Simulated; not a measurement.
```cif
data_structure
_symmetry_space_group_name_H-M 'P 1'
_symmetry_Int_Tables_number 1
_cell_length_a 4.2587
_cell_length_b 5.4294
_cell_length_c 4.7810
_cell_angle_alpha 90.000
_cell_angle_beta 90.000
_cell_angle_gamma 90.000
_cell_volume 110.55
loop_
_atom_site_label
_atom_site_type_symbol
_atom_site_fract_x
_atom_site_fract_y
_atom_site_fract_z
_atom_site_occupancy
Cu1 Cu 0.50000 0.00000 0.29811 1
Cu2 Cu 0.00000 0.50000 0.70189 1
Cu3 Cu 0.00000 0.24707 0.15450 1
Cu4 Cu 0.00000 0.75293 0.15450 1
Cu5 Cu 0.50000 0.74707 0.84550 1
Cu6 Cu 0.50000 0.25293 0.84550 1
Sn1 Sn 0.00000 0.00000 0.65548 1
Sn2 Sn 0.50000 0.50000 0.34452 1
```

Space group Pmmn; computed without spin polarisation.

All numbers below come from DFT PBEsol, scalar-relativistic, plane waves, PAW.

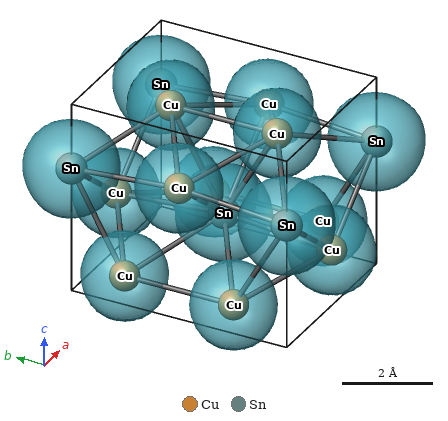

Cu₃Sn. Isosurface of the valence charge density (pseudo) at 0.4 e/Å³ (cyan), seen at an oblique angle. Sticks mark near contacts.

Core electrons are frozen (PAW), and the valence fields are smoothed inside the atomic spheres.

Which contacts does the surface bridge?

At this value the density breaks into separate islands; it holds about 85 % of the electrons treated as valence (semicore included). It bridges none of the near contacts. It is pinched off along the shortest Cu–Cu (2.56 Å), Cu–Sn (2.69 Å), Cu–Cu (2.61 Å) and Cu–Cu (2.68 Å) contacts. On the grid the lowest density along these lines, outside the cores, is 0.27 e/Å³ (Cu–Cu, 2.56 Å), 0.29 e/Å³ (Cu–Sn, 2.69 Å), 0.26 e/Å³ (Cu–Cu, 2.61 Å) and 0.23 e/Å³ (Cu–Cu, 2.68 Å).

Does the calculation give a band gap?

It is gapless in this calculation (a metal or semimetal).

The PBEsol cell relaxation behind this (8 atoms in its input) took 51 s (wall time) on 8 threads of AMD EPYC 9R45 (Zen 5), with a peak memory of 2.1 GiB. Launch command: `dft run input.yaml --threads 8 --pin off --max-ram 24576MiB --backend cpu --events-out ev --progress --plain --runs-dir out`. The host was shared, and the program was a development build.
